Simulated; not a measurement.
System: CeSb.

Input

```
crystal:
  lattice:
    - [0.0, 3.1341857548, 3.1341857548]
    - [3.1341857548, 0.0, 3.1341857548]
    - [3.1341857548, 3.1341857548, 0.0]
  atoms:
    - { symbol: Ce, position: [0.0, 0.0, 0.0], spin: 1.0 }
    - { symbol: Sb, position: [0.5, 0.5, 0.5] }
hamiltonian:
  xc: lda
  pseudopotentials: { kind: paw }
magnetization:
  spin_polarized: true
kpoints:
  mp_grid: { grid: [7, 7, 7] }
scf:
  occupations: { method: fermi_dirac, width: 0.05 }
output:
  forces: true
  stress: true
  eigenvalues: true
  write_density: true
  write_potential: true
  elf: true
  volumetric_format: npy
```

Command:

```sh
dft run input.yaml --threads 2 --pin off --max-ram 5120MiB --backend cpu --events-out ev --progress --plain --runs-dir out
```

Below, planes, directions and counts refer to the conventional cell (a = 6.27 Å, b = 6.27 Å, c = 6.27 Å, α = 90.00°, β = 90.00°, γ = 90.00°).

Space group Fm-3m; the SCF solution may not be the lowest one; no Hubbard U on the f states and no spin–orbit coupling; spin-polarised.

Computed with an electronic-structure code Kohn-Sham DFT of a periodic cell, LDA, built-in PAW.

What will maps of the valence pseudo-density, electron localisation function and spin density show?

Ce–Sb (3.13 Å): ρ at the midpoint is about 0.23 e/Å³; the ELF peaks at about 0.55 in the valence shell of Sb, 1.3 Å from its nucleus, and drops to about 0.25 between the two atoms; no localised pair shows between them.
The spin density sits on Ce: +0.7 μB (×4) in one cell of 8 atoms: parallel moments, as they must be, since the calculation's own cell holds one magnetic site. The cell of the calculation (2 atoms) carries 0.8 μB of net spin moment.

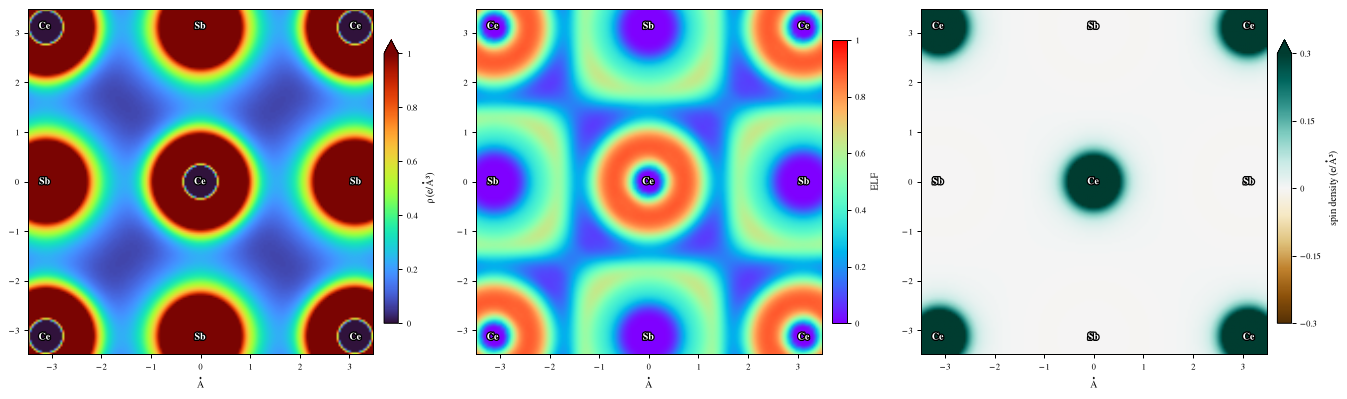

Computed valence pseudo-density, electron localisation function and spin density on the (001) plane of the conventional cell, in this order. 

Time and hardware: the LDA single point behind this (2 atoms in its input) took 2.1 s on 2 threads of Intel Xeon Platinum 8581C (Emerald Rapids), with a peak memory of 0.46 GiB. The host was shared with other jobs. The program was a development build.
